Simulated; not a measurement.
# AlTlS3: what a guessed cell relaxes into, part 2 of 2

Aim: relax a trial structure of AlTlS3 and see where it ends.

DFT PBE, scalar-relativistic, plane waves, PAW. Earlier steps stand in the parts before.

### Step 4. Changed: dispersion d3bj

The input, input.yaml:

```yaml
crystal:
  lattice:
    - [4.67251571, 0.0, 0.0]
    - [0.0, 4.67251571, 0.0]
    - [0.0, 0.0, 4.67251571]
  atoms:
    - { symbol: Al, position: [0.0, 0.0, 0.0] }
    - { symbol: Tl, position: [0.5, 0.5, 0.5] }
    - { symbol: S, position: [0.5, 0.0, 0.0] }
    - { symbol: S, position: [0.0, 0.5, 0.0] }
    - { symbol: S, position: [0.0, 0.0, 0.5] }
basis:
  ecutwfc: 420
kpoints:
  mp_grid: { grid: [8, 8, 8] }
hamiltonian:
  xc: pbe
  dispersion: d3bj
scf:
  occupations: { method: gaussian, width: 0.1 }
output:
  forces: true
  eigenvalues: true
  stress: true
relax:
  adjacent_minimum: "off"
  f_tol: 0.01
  max_steps: 80
  cell: { stress_tol: 0.05 }
```

Run with:

```sh
$ dft run input.yaml --threads 1 --pin off --max-ram 2560MiB --backend cpu --events-out ev --progress --plain --runs-dir out
```

The log of the run:

```text
Warning: RAYON_NUM_THREADS=1 ignored (pool sized by the plan → 1); use --threads N
Engine: dft, aarch64-unknown-linux-gnu
Pseudopotentials: kind: paw
Pseudopotential: Al, paw, valence charge 3, recommended cutoff 420 eV (normal), Al.paw
Pseudopotential: Tl, paw, valence charge 13, recommended cutoff 420 eV (normal), Tl.paw
Pseudopotential: S, paw, valence charge 6, recommended cutoff 420 eV (normal), S.paw
Functional definition: PBE
  parameter kappa = 0.804
  parameter beta = 0.06672455060314922
  exchange = pbe_x(kappa = kappa, mu = beta*pi^2/3)
  correlation = pbe_c(beta = beta)
Crystal: 5 atoms, lattice volume = 102.012 Å³
Basis set: ecut = 420 eV, 1935 PW (Γ), exchange–correlation on 64×64×64 points (8 copies of the dense FFT grid, shifted against one another)
Bands: 22, of which v1, the nominal top of the filled ones, is band 17 counted from 1 (16 counted from 0)
Symmetry: 48 space group operations
Space group: Pm-3m (ITA 221), of the structure as read, at distance tolerance 4.7e-5 Å
k-points: 35 of 512
Non-local potential: Al, projectors of the file, l = 0: 2, l = 1: 2, l = 2: 1
Non-local potential: Tl, projectors of the file, l = 0: 2, l = 1: 2, l = 2: 2, l = 3: 1
Non-local potential: S, projectors of the file, l = 0: 2, l = 1: 2, l = 2: 2
PAW form: soft (Blöchl's): semilocal exchange-correlation on the pseudo side does not see the compensation charge
PAW one-centre angular grid: Al, 110 points (default); XC on 64 Gauss nodes
PAW one-centre angular grid: Tl, 590 points (default); XC on 64 Gauss nodes
PAW one-centre angular grid: S, 110 points (default); XC on 64 Gauss nodes
Initial density: superposition of atomic densities (neutral atoms: chi_scale 0, normalization atom), corrected by the library's trained network
Initial wavefunctions: pseudopotential atomic-orbital guess
Functional: x = pbe(κ = 0.804, μ = 0.2195149727645171), c = pbe(β = 0.06672455060314922)
SCF iter   1: F=—  HF=-14690.577372 eV  |F-HF|=—  |Δ(HF+E_count)|=         —  Δρ=2.92e-3  dr2=1.51e-2  ethr=1.77e-3  ⟨swp⟩=7.4  Hψ=4071  notcnv=0
preconditioner: auto → Kerker (q_TF=auto, 2.272 Å⁻¹)  [metal: Δε(μ)=0.029 eV  Ē_g=10.327 eV  σ=0.100 eV  W_gap=0.16  n_scr=18 (ndim 8)  ℏωp=21.4 eV  f_vac=0.000  D(μ)=4.87/eV (n_scr^D=32)]
SCF iter   2: F=—  HF=-14690.573547 eV  |F-HF|=—  |Δ(HF+E_count)|=   3.83e-3  Δρ=1.94e-3  dr2=6.37e-3  ethr=4.45e-5  ⟨swp⟩=1.2  Hψ=1097  notcnv=0
SCF iter   3: F=—  HF=-14690.571572 eV  |F-HF|=—  |Δ(HF+E_count)|=   1.97e-3  Δρ=4.15e-4  dr2=2.19e-4  ethr=1.87e-5  ⟨swp⟩=2.2  Hψ=1258  notcnv=0
SCF iter   4: F=—  HF=-14690.571547 eV  |F-HF|=—  |Δ(HF+E_count)|=   2.46e-5  Δρ=1.78e-4  dr2=5.62e-5  ethr=6.43e-7  ⟨swp⟩=2.2  Hψ=1246  notcnv=0
SCF iter   5: F=—  HF=-14690.571745 eV  |F-HF|=—  |Δ(HF+E_count)|=   1.98e-4  Δρ=3.13e-5  dr2=1.52e-6  ethr=1.65e-7  ⟨swp⟩=2.1  Hψ=1173  notcnv=0
SCF iter   6: F=—  HF=-14690.571746 eV  |F-HF|=—  |Δ(HF+E_count)|=   7.21e-7  Δρ=8.15e-6  dr2=1.17e-7  ethr=4.48e-9  ⟨swp⟩=2.8  Hψ=1499  notcnv=0
SCF iter   7: F=-14690.571746 eV  HF=-14690.571746 eV  |F-HF|=3.08e-9  |Δ(HF+E_count)|=   4.24e-8  Δρ=2.16e-6  dr2=6.84e-9  ethr=2.94e-10  ⟨swp⟩=5.7  Hψ=3105  notcnv=0
SCF 1 converged in 7 iterations: F = -14690.571746 eV  dr2 = 6.84e-9
relax step   1: F+E_penalty+E_count = -14690.57174589 eV  Δ(F+E_penalty+E_count) = +0.000e0 eV  max|allowed force component| = 5.561e-29 eV/Å  Δτ_max = 0.0000 Å  P = +1.182 GPa  Ω = 102.012 Å³  (7 SCF iters, dr2 threshold 1.00e-7 eV, accepted)
Crystal: 5 atoms, lattice volume = 103.301 Å³
Basis set: ecut = 420 eV, 2007 PW (Γ), exchange–correlation on 64×64×64 points (8 copies of the dense FFT grid, shifted against one another)
Initial density: handed on by an earlier stage of this run
Initial wavefunctions: those handed on with the density
iter 1 solved again at ethr=1.16e-6 eV; its pass at ethr=3.10e-3 eV (dr2=3.95e-4 eV) is discarded
SCF iter   1: F=—  HF=-14690.577839 eV  |F-HF|=—  |Δ(HF+E_count)|=         —  Δρ=5.56e-4  dr2=4.06e-4  ethr=1.16e-6  ⟨swp⟩=2.0  Hψ=4302  notcnv=0
preconditioner: auto → Kerker (q_TF=auto, 2.267 Å⁻¹)  [metal: Δε(μ)=0.029 eV  Ē_g=10.251 eV  σ=0.100 eV  W_gap=0.16  n_scr=18 (ndim 8)  ℏωp=21.3 eV  f_vac=0.000  D(μ)=5.05/eV (n_scr^D=32)]
SCF iter   2: F=—  HF=-14690.577875 eV  |F-HF|=—  |Δ(HF+E_count)|=   3.60e-5  Δρ=3.32e-4  dr2=1.74e-4  ethr=1.16e-6  ⟨swp⟩=1.0  Hψ=770  notcnv=0
SCF iter   3: F=—  HF=-14690.577809 eV  |F-HF|=—  |Δ(HF+E_count)|=   6.66e-5  Δρ=5.56e-5  dr2=8.80e-6  ethr=5.13e-7  ⟨swp⟩=2.0  Hψ=1248  notcnv=0
SCF iter   4: F=—  HF=-14690.577807 eV  |F-HF|=—  |Δ(HF+E_count)|=   1.72e-6  Δρ=1.49e-5  dr2=6.73e-7  ethr=2.59e-8  ⟨swp⟩=2.5  Hψ=1196  notcnv=0
iter 5 did not close the SCF: its close was put off for the readings that it lacked (scf_convergence_deferred on its scf_iter line)
SCF iter   5: F=-14690.577807 eV  HF=-14690.577807 eV  |F-HF|=2.33e-9  |Δ(HF+E_count)|=   5.80e-8  Δρ=4.74e-6  dr2=3.21e-8  ethr=1.98e-9  ⟨swp⟩=2.1  Hψ=1122  notcnv=0
SCF iter   6: F=-14690.577807 eV  HF=-14690.577807 eV  |F-HF|=5.28e-11  |Δ(HF+E_count)|=   8.30e-9  Δρ=9.56e-7  dr2=1.35e-9  ethr=9.44e-11  ⟨swp⟩=1.9  Hψ=2357  notcnv=0
SCF 2 converged in 6 iterations: F = -14690.577807 eV  dr2 = 1.35e-9
relax step   2: F+E_penalty+E_count = -14690.57780691 eV  Δ(F+E_penalty+E_count) = -6.061e-3 eV  max|allowed force component| = 1.685e-29 eV/Å  Δτ_max = 0.0000 Å  P = +0.381 GPa  Ω = 103.301 Å³  energy of the carried Pulay correction = -1.884e-4 eV  (6 SCF iters, dr2 threshold 5.00e-7 eV, accepted)
Crystal: 5 atoms, lattice volume = 103.926 Å³
iter 1 solved again at ethr=2.53e-7 eV; its pass at ethr=3.10e-3 eV (dr2=8.60e-5 eV) is discarded
SCF iter   1: F=—  HF=-14690.578391 eV  |F-HF|=—  |Δ(HF+E_count)|=         —  Δρ=2.62e-4  dr2=8.81e-5  ethr=2.53e-7  ⟨swp⟩=2.0  Hψ=4188  notcnv=0
preconditioner: auto → Kerker (q_TF=auto, 2.265 Å⁻¹)  [metal: Δε(μ)=0.028 eV  Ē_g=10.227 eV  σ=0.100 eV  W_gap=0.16  n_scr=18 (ndim 8)  ℏωp=21.2 eV  f_vac=0.000  D(μ)=5.04/eV (n_scr^D=32)]
SCF iter   2: F=—  HF=-14690.578496 eV  |F-HF|=—  |Δ(HF+E_count)|=   1.05e-4  Δρ=1.57e-4  dr2=3.83e-5  ethr=2.53e-7  ⟨swp⟩=1.0  Hψ=770  notcnv=0
SCF iter   3: F=—  HF=-14690.578482 eV  |F-HF|=—  |Δ(HF+E_count)|=   1.47e-5  Δρ=2.57e-5  dr2=1.85e-6  ethr=1.13e-7  ⟨swp⟩=2.1  Hψ=1262  notcnv=0
iter 4 did not close the SCF: its close was put off for the readings that it lacked (scf_convergence_deferred on its scf_iter line)
SCF iter   4: F=-14690.578481 eV  HF=-14690.578481 eV  |F-HF|=8.60e-8  |Δ(HF+E_count)|=   3.15e-7  Δρ=7.74e-6  dr2=1.92e-7  ethr=5.45e-9  ⟨swp⟩=2.7  Hψ=1284  notcnv=0
iter 5 did not close the SCF: its close was put off for the readings that it lacked (scf_convergence_deferred on its scf_iter line)
SCF iter   5: F=-14690.578481 eV  HF=-14690.578481 eV  |F-HF|=9.64e-11  |Δ(HF+E_count)|=   2.21e-8  Δρ=2.42e-6  dr2=9.47e-9  ethr=5.65e-10  ⟨swp⟩=2.1  Hψ=1118  notcnv=0
SCF iter   6: F=-14690.578481 eV  HF=-14690.578481 eV  |F-HF|=7.28e-12  |Δ(HF+E_count)|=   1.95e-9  Δρ=6.07e-7  dr2=6.03e-10  ethr=2.79e-11  ⟨swp⟩=1.9  Hψ=2104  notcnv=0
SCF 3 converged in 6 iterations: F = -14690.578481 eV  dr2 = 6.03e-10
relax step   3: F+E_penalty+E_count = -14690.57848122 eV  Δ(F+E_penalty+E_count) = -6.743e-4 eV  max|allowed force component| = 4.766e-30 eV/Å  Δτ_max = 0.0000 Å  P = +0.014 GPa  Ω = 103.926 Å³  energy of the carried Pulay correction = -2.788e-4 eV  (6 SCF iters, dr2 threshold 3.63e-7 eV, accepted)
Initial wavefunctions: pseudopotential atomic-orbital guess (no wavefunctions were taken with the density)
iter 1 solved again at ethr=7.02e-7 eV; its pass at ethr=3.10e-3 eV (dr2=2.39e-4 eV) is discarded
SCF iter   1: F=—  HF=-14690.578639 eV  |F-HF|=—  |Δ(HF+E_count)|=         —  Δρ=2.22e-5  dr2=1.34e-7  ethr=7.02e-7  ⟨swp⟩=2.5  Hψ=5731  notcnv=0
eigensolver tolerance schedule: the retry pair's looser diagonalisation over-reported the residual by 1782.08 of it (diagonalisation noise at 0.68 of the residual, at the tolerance the schedule requests for it); recorded, not acted on — ethr = c·dr2/N_el stays at c = 1.0e-1
preconditioner: auto → Kerker (q_TF=auto, 2.265 Å⁻¹)  [metal: Δε(μ)=0.027 eV  Ē_g=10.227 eV  σ=0.100 eV  W_gap=0.15  n_scr=18 (ndim 8)  ℏωp=21.2 eV  f_vac=0.000  D(μ)=5.04/eV (n_scr^D=32)]
SCF iter   2: F=—  HF=-14690.578775 eV  |F-HF|=—  |Δ(HF+E_count)|=   1.36e-4  Δρ=1.10e-5  dr2=1.92e-8  ethr=3.93e-10  ⟨swp⟩=3.1  Hψ=1625  notcnv=0
SCF iter   3: F=—  HF=-14690.578775 eV  |F-HF|=—  |Δ(HF+E_count)|=   2.02e-7  Δρ=5.08e-6  dr2=5.02e-9  ethr=5.63e-11  ⟨swp⟩=2.0  Hψ=977  notcnv=0
SCF iter   4: F=—  HF=-14690.578775 eV  |F-HF|=—  |Δ(HF+E_count)|=   4.89e-8  Δρ=6.42e-7  dr2=5.19e-10  ethr=1.48e-11  ⟨swp⟩=2.9  Hψ=1447  notcnv=0
SCF iter   5: F=—  HF=-14690.578775 eV  |F-HF|=—  |Δ(HF+E_count)|=  2.91e-11  Δρ=3.13e-7  dr2=1.73e-10  ethr=1.53e-12  ⟨swp⟩=1.0  Hψ=770  notcnv=0
SCF iter   6: F=-14690.578775 eV  HF=-14690.578775 eV  |F-HF|=1.09e-11  |Δ(HF+E_count)|=  3.82e-11  Δρ=1.08e-7  dr2=2.02e-11  ethr=1.00e-12  ⟨swp⟩=3.0  Hψ=2801  notcnv=0
SCF 4 converged in 6 iterations: F = -14690.578775 eV  dr2 = 2.02e-11
relax step   4: F+E_penalty+E_count = -14690.57877520 eV  Δ(F+E_penalty+E_count) = -2.940e-4 eV  max|allowed force component| = 9.762e-30 eV/Å  Δτ_max = 0.0000 Å  P = +0.015 GPa  Ω = 103.926 Å³  stress off target by 1.54e-2 GPa  SCF on the basis re-selected at this cell (its energy is not comparable with the rows above)  (6 SCF iters)
basis re-selected at this cell: Δ(F+E_penalty+E_count) = -2.940e-4 eV, ΔP = +0.002 GPa vs the last step (what re-selecting the basis moved, of the pressure what is left beyond the Pulay correction that the steps carried, after the strain that the cell walked since its last selection, with what the two solves' SCF thresholds leave and, on support functions, any second-order correction that the steps lacked; it is no measure of the basis error at this ecutwfc). This SCF's stress stands 1.54e-2 GPa from its target on what of the cell is left free (relax.cell.stress_tol is 5.00e-2 GPa) and its largest allowed force component is 9.76e-30 eV/Å (relax.f_tol is 1.00e-2 eV/Å): within both
SCF converged after 6 iterations
Free energy (F): -14690.578775 eV
Harris-Foulkes:  -14690.578775 eV  (|F-HF|=1.09e-11)
Internal energy: -14690.553567 eV  (E = F + TS)
E sigma→0 (E₀):  -14690.566171 eV
Entropy (-TS):   -0.025208 eV (-5.042 meV/atom)
Fermi energy:    6.413919 eV
--- Per-component energies (eV) ---
  E_band       = 5.500161
  E_kinetic    = 677.048847
  E_local      = -1281.400684  (includes V_loc(G=0)·N_el)
  E_nonlocal   = 413.028441
  E_hartree    = 459.261405
  E_xc         = -561.964498
  E_vxc        = -433.385963  (∫ρ·V_xc dr)
  E_paw        = -12430.434867  (= ΣΔE_a)
  E_vpaw       = -288.313294  (= ΣTr[D̂ρ^β])
  E_aug_tail   = 0.000037  (compensation charges beyond the density's cutoff)
  E_ewald      = -1964.478447
  E_disp       = -1.613803  (pairwise vdW)
  E_smearing   = -0.025208  (= −TS)
  E_closure    = -0.000000  (closes the sum)
  Σ components = -14690.578775   (vs F -14690.578775, Δ=0.00e0)
--- Forces (eV/Å), atoms counted from 1 ---
  atom   1  Al     0.00000000     0.00000000    -0.00000000
  atom   2  Tl     0.00000000    -0.00000000    -0.00000000
  atom   3  S      0.00000000     0.00000000     0.00000000
  atom   4  S     -0.00000000    -0.00000000    -0.00000000
  atom   5  S      0.00000000     0.00000000    -0.00000000
  max |Σ_I F_I| component: 1.43e-29 eV/Å
--- Stress (GPa, compression-positive) ---
        0.015415      -0.000000      -0.000000
        0.000000       0.015415      -0.000000
       -0.000000      -0.000000       0.015415
  P = ⅓ Tr σ = 0.0154 GPa (0.154 kbar)
--- Band table (eV; the first three rows and the last of 35) ---
  k-point 0: bands = ["-7.1738", "-4.6690", "-4.6690", "-3.1811", "-3.1811", "-3.1811", "-3.0944", "-3.0944", "1.6624", "1.6624", "1.6624", "2.7691", "5.7737", "5.7737", "5.7737", "6.0073", "6.0073", "6.0073", "7.6565", "12.2274", "12.2274", "12.2274"]
  k-point 1: bands = ["-7.1084", "-4.7713", "-4.6528", "-3.1869", "-3.1869", "-3.1808", "-3.1123", "-3.1032", "1.5449", "1.7274", "1.7274", "3.0232", "5.6491", "5.6491", "5.6606", "5.7133", "5.9685", "5.9685", "8.2172", "12.2654", "12.4133", "12.4133"]
  k-point 2: bands = ["-6.9222", "-5.0507", "-4.6120", "-3.2009", "-3.2009", "-3.1801", "-3.1575", "-3.1179", "1.4837", "1.9028", "1.9028", "3.1733", "5.2158", "5.2158", "5.5530", "5.5761", "6.0333", "6.0333", "9.1806", "11.3258", "12.3636", "12.3636"]
  k-point 34: bands = ["-5.4684", "-5.4684", "-5.4684", "-3.1489", "-3.1489", "-3.0538", "-3.0538", "-3.0538", "-1.2034", "2.5879", "2.5879", "2.5879", "2.6563", "5.4591", "5.4591", "7.2078", "7.2078", "7.2078", "11.3836", "11.3836", "11.3836", "13.4734"]
--- Relaxed structure (3 steps of the walk, 3 accepted, 1 SCFs on fresh bases) ---
  F+E_penalty+E_count = -14690.57877520 eV   max|allowed force component| = 9.762e-30 eV/Å   (the final SCF, on the basis selected at the relaxed cell)
  cell:  # Å, volume = 103.9260 Å³
    - [4.70155416104664, -1.1234591342258874e-34, -6.419766481290786e-35]
    - [-1.1234591342258874e-34, 4.70155416104664, 0.0]
    - [-6.419766481290786e-35, 0.0, 4.70155416104664]
  atoms:
    - { symbol: Al, position: [1.030456644734565e-36, 7.621085601678928e-37, 2.1467846765022182e-38] }
    - { symbol: Tl, position: [0.5, 0.5, 0.5] }
    - { symbol: S, position: [0.5, 5.47430092520795e-37, 2.1467846765020833e-38] }
    - { symbol: S, position: [-6.8697109648336615e-37, 0.5, 3.4348554824347846e-37] }
    - { symbol: S, position: [1.0304566447292922e-36, 4.400908586902175e-37, 0.5] }
```

It took 19 s on 1 thread of Arm Neoverse V1, shared host; peak memory 0.34 GiB.

```csv
run,ending,energy change,pressure (GPa),gap (eV),force (eV/Å),cycles,time
step 3,converged,0,0.0,0.00,0.00,-,26 s
variant,converged,-316.5 meV/atom (offset of the dispersion model),0.0,0.00,0.00,-,19 s
```

Changing the dispersion term moves the energy by -316.5 meV/atom, and the final volume goes from 108.20 to 103.93 Å³. The dispersion term adds attraction between atoms.

### Step 5. Relaxation repeated from the relaxed cell

The input, input.yaml:

```yaml
crystal:
  lattice:
    - [4.7652121346, 0.0, 0.0]
    - [0.0, 4.7652121346, 0.0]
    - [0.0, 0.0, 4.7652121346]
  atoms:
    - { symbol: Al, position: [0.0, 0.0, 0.0] }
    - { symbol: Tl, position: [0.5, 0.5, 0.5] }
    - { symbol: S, position: [0.5, 0.0, 0.0] }
    - { symbol: S, position: [0.0, 0.5, 0.0] }
    - { symbol: S, position: [0.0, 0.0, 0.5] }
basis:
  ecutwfc: 420
kpoints:
  mp_grid: { grid: [8, 8, 8] }
hamiltonian:
  xc: pbe
scf:
  occupations: { method: gaussian, width: 0.1 }
output:
  forces: true
  stress: true
  eigenvalues: true
  write_density: true
  write_potential: true
  elf: true
  volumetric_format: npy
relax:
  adjacent_minimum: "off"
  f_tol: 0.01
  max_steps: 80
  cell: { stress_tol: 0.05 }
```

Run with:

```sh
$ dft run input.yaml --threads 1 --pin off --max-ram 2560MiB --backend cpu --events-out ev --progress --plain --runs-dir out
```

The log of the run (excerpt; [...] marks lines left out):

```text
Warning: RAYON_NUM_THREADS=1 ignored (pool sized by the plan → 1); use --threads N
[...]
[... 5 set-up lines as earlier in the session ...]
[...]
Crystal: 5 atoms, lattice volume = 108.205 Å³
[...]
  F+E_penalty+E_count = -14688.99639760 eV   max|allowed force component| = 6.508e-30 eV/Å   (the final SCF, on the basis selected at the relaxed cell)
  cell:  # Å, volume = 108.2048 Å³
    - [4.7652121346, 0.0, 0.0]
    - [0.0, 4.7652121346, 0.0]
    - [0.0, 0.0, 4.7652121346]
  atoms:
    - { symbol: Al, position: [0.0, 0.0, 0.0] }
    - { symbol: Tl, position: [0.5, 0.5, 0.5] }
    - { symbol: S, position: [0.5, 0.0, 0.0] }
    - { symbol: S, position: [0.0, 0.5, 0.0] }
    - { symbol: S, position: [0.0, 0.0, 0.5] }
```

It took 12 s on 1 thread of Arm Neoverse V1, shared host; peak memory 0.34 GiB.

The steps of the relaxation:

| step | E - E(step 1) (eV/cell) | largest force component (eV/Å) | pressure (GPa) | volume (Å³) |
| --- | --- | --- | --- | --- |
| 1 | 0.0000 | 0.0000 | 0.01 | 108.20 |
| 2 | 0.0000 | 0.0000 | 0.01 | 108.20 |

Step 1 is the start. Step 2 repeats the geometry before it on a plane-wave basis chosen anew for that cell, so its energy need not be comparable with the rows above.

|  | before | after | change |
| --- | --- | --- | --- |
| a (Å) | 4.765 | 4.765 | 0.0 % |
| b (Å) | 4.765 | 4.765 | 0.0 % |
| c (Å) | 4.765 | 4.765 | 0.0 % |
| volume (Å³/atom) | 21.64 | 21.64 | 0.0 % |
| shortest distance (Å) | 2.383 | 2.383 | 0.0 % |
| space group (0.01 Å) | Pm-3m | Pm-3m | same |

Forces and stress were held to the start's 48 operations: a distortion of lower symmetry was not tested.

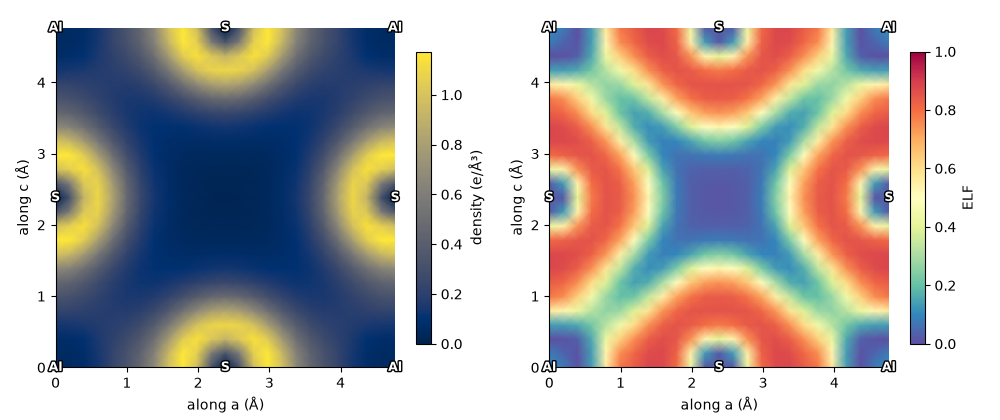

Density (left) and ELF (right) in a lattice plane of the grid's cell (edges 4.77 and 4.77 Å, at 0.000 of the third edge), which holds Al and S. Only atoms in the plane are labelled. Both are smooth fields of the valence electrons: close to the nuclei they are not physical.

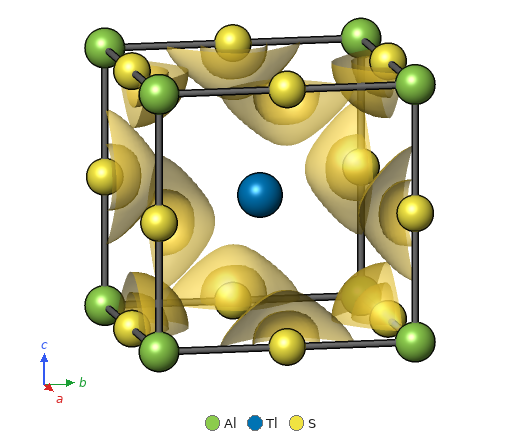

Surface of ELF = 0.82, drawn in one cell.

Outside the cores ELF peaks at 0.88 in the shell around S, 1.0 Å from S.

### Step 6. Variant: mixing.algorithm anderson, mixing.beta 0.7

input.yaml, as its differences from that of step 5:

```diff
@@ -19,14 +19,6 @@
   occupations: { method: gaussian, width: 0.1 }
+  mixing: { algorithm: anderson, beta: 0.7 }
 output:
   forces: true
+  eigenvalues: true
   stress: true
-  eigenvalues: true
-  write_density: true
-  write_potential: true
-  elf: true
-  volumetric_format: npy
-relax:
-  adjacent_minimum: "off"
-  f_tol: 0.01
-  max_steps: 80
-  cell: { stress_tol: 0.05 }
```

Run with:

```sh
$ dft run input.yaml --threads 1 --pin off --max-ram 2560MiB --backend cpu --events-out ev --progress --plain --runs-dir out
```

The log of the run (excerpt; [...] marks lines left out):

```text
Warning: RAYON_NUM_THREADS=1 ignored (pool sized by the plan → 1); use --threads N
[...]
[... 5 set-up lines as earlier in the session ...]
[...]
Crystal: 5 atoms, lattice volume = 108.205 Å³
[...]
  atom   2  Tl     0.00000000     0.00000000     0.00000000
  atom   3  S      0.00000000    -0.00000000    -0.00000000
  atom   4  S      0.00000000    -0.00000000     0.00000000
  atom   5  S      0.00000000     0.00000000    -0.00000000
[...]
--- Stress (GPa, compression-positive) ---
        0.009423      -0.000000       0.000000
       -0.000000       0.009423       0.000000
        0.000000       0.000000       0.009423
  P = ⅓ Tr σ = 0.0094 GPa (0.094 kbar)
--- Band table (eV; the first three rows and the last of 35) ---
[... band rows left out ...]
[...]
```

Run time: 5.5 s. Hardware: 1 thread of Arm Neoverse V1, shared host; peak memory 0.32 GiB.

```csv
run,ending,energy change,pressure (GPa),gap (eV),force (eV/Å),cycles,time
step 5,converged,0,0.0,0.00,0.00,-,12 s
variant,converged,0.0 meV/atom,0.0,0.00,0.00,7,5.5 s
```

With the changed mixing the energy agrees within 0.5 meV/atom.

### Step 7. Outcome

The summary covers parts 1 to 2. Changes of volume or cell count from the first structure of part 1.

| quantity | value |
| --- | --- |
| symmetry at the end (tolerance 0.05 Å) | space group Pm-3m (No. 221) |
| conventional cell | a = 4.765 Å, b = 4.765 Å, c = 4.765 Å, α = 90.00°, β = 90.00°, γ = 90.00° |
| volume | 21.64 Å³/atom |
| energy over the elements | -0.23 eV/atom |
| gap on the mesh | none (metal) |

In words: The space group Pm-3m (No. 221) is kept, and the volume per atom grows by 6.1 % from the first guess. It lies below the elements, which doesn't yet make it stable: competing phases were not computed in this session. No finished test with a distortion of lower symmetry is shown, so the end may be a saddle point. Spin-orbit coupling is left out for Tl.
